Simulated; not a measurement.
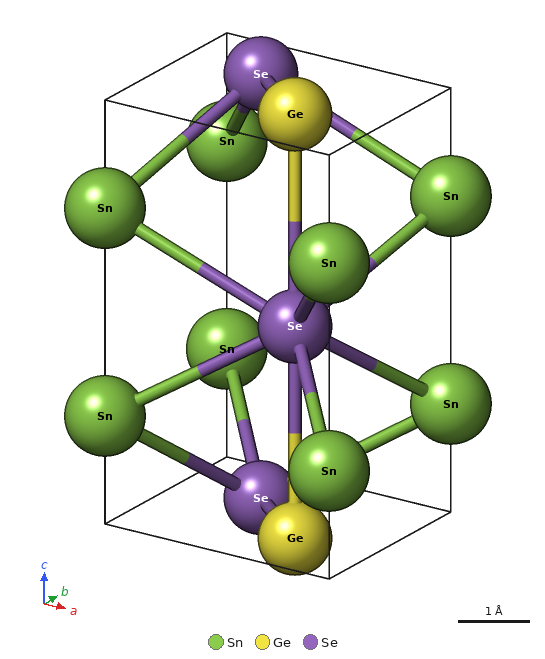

A ball-and-stick rendering, viewed slightly off an axis. Lines trace the edges of the conventional unit cell. Cell: a = 4.99 Å, b = 4.99 Å, c = 6.15 Å, α = 90.00°, β = 90.00°, γ = 120.00°.

Provenance: a structure type filled with these elements by a generator (whether the compound takes this form wasn't checked). Earlier steps of the study may have refined or changed the cell and positions. It was run through an electronic-structure code as a DFT input.

**In words:**

The solid is Sn$_{2}$GeSe$_{2}$. Space group: P-6m2 (No. 187). Lattice: primitive hexagonal. In the cell are 2 Sn, 1 Ge, 2 Se, which makes 1 formula unit.

Electronic-structure method: unnamed code, DFT PBE, scalar-relativistic, plane waves, PAW. Parameters: E_cut = 420 eV, the zone sampled with 12×12×6 points, Gaussian smearing of 0.1 eV, no spin polarisation.

**Classify it as metallic or gapped, with the value.**

A metal: bands cross the Fermi level.

**Predict the Bader charges.**

Sn +0.57 e; Ge +0.28 e; Se -0.71 e.

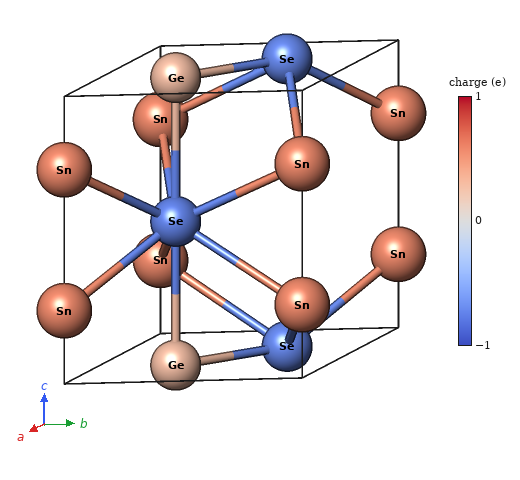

The atoms coloured by those charges. The run's cell of 5 atoms is drawn.

**Is the structure in equilibrium?**

Yes. The largest force is 0.01 eV/Å. The pressure is 0.0 GPa, close to zero.

Time and hardware: the PBE single point behind this (5 atoms in its input) took 63 s (wall time) on one thread of AMD EPYC 9R45 (Zen 5), with a peak memory of 0.87 GiB. Launch command: `dft run input.yaml --threads 1 --pin off --max-ram 2560MiB --backend cpu --events-out ev --progress --plain --runs-dir out`. The host was shared, and the program was a development build.
